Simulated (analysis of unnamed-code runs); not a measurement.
# Polaron hop: hole on O in KSbO₃

In KSbO₃ (R3̄) one electron was removed, and the hole traps itself on an O atom with the lattice distorted round it. The picture follows the energy (PBEsol+U, 80 atoms) while all atoms move in a straight line from the structure with the hole on one atom to that with it on another, 2.8 Å away, keeping the lowest state found at each point.

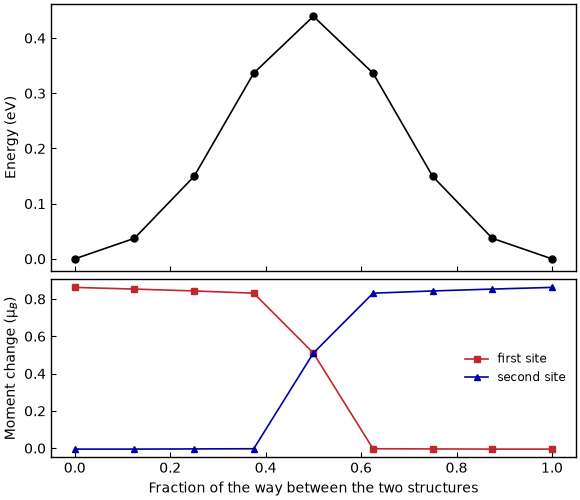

The energy rises to 0.44 eV halfway, and both ends are alike. At the start the hole sits on the first O atom, whose moment differs from that in the host by 0.86 μB; at the end it sits on the second. At the top both atoms share it (0.51 and 0.51 μB). The straight line between the structures isn't the lowest path, and only a few of its points were run, so this is a rough figure for the barrier. Both the trapping and the barrier depend on the U that was chosen. The host's structure is taken as given; whether KSbO₃ has it at room conditions isn't tested.

Values given without a source come from calculations.

Measured cost of this study's runs, whether or not they are used above (KSbO3, 80 atoms, k-mesh 1×1×1, cutoff 420 eV), all on 4 threads of Intel Xeon Platinum 8259CL at 2.50GHz (Skylake/Cascade Lake), shared host:

| run | level | charge | runs | wall time |
| --- | --- | --- | --- | --- |
| relaxation of atoms | PBEsol+U | 0 | 1 | 70 s |
| relaxation of atoms | PBEsol+U, spin-polarised | +1 | 2 | 4.1 to 5.1 min each |
| SCF, from a saved state | PBEsol+U, spin-polarised | +1 | 10 | 50 s to 7.1 min each |
| SCF | PBEsol+U, spin-polarised | +1 | 1 | 69 s |

Each time is that of one step. Some steps read the files of earlier runs, which need not all be listed here.
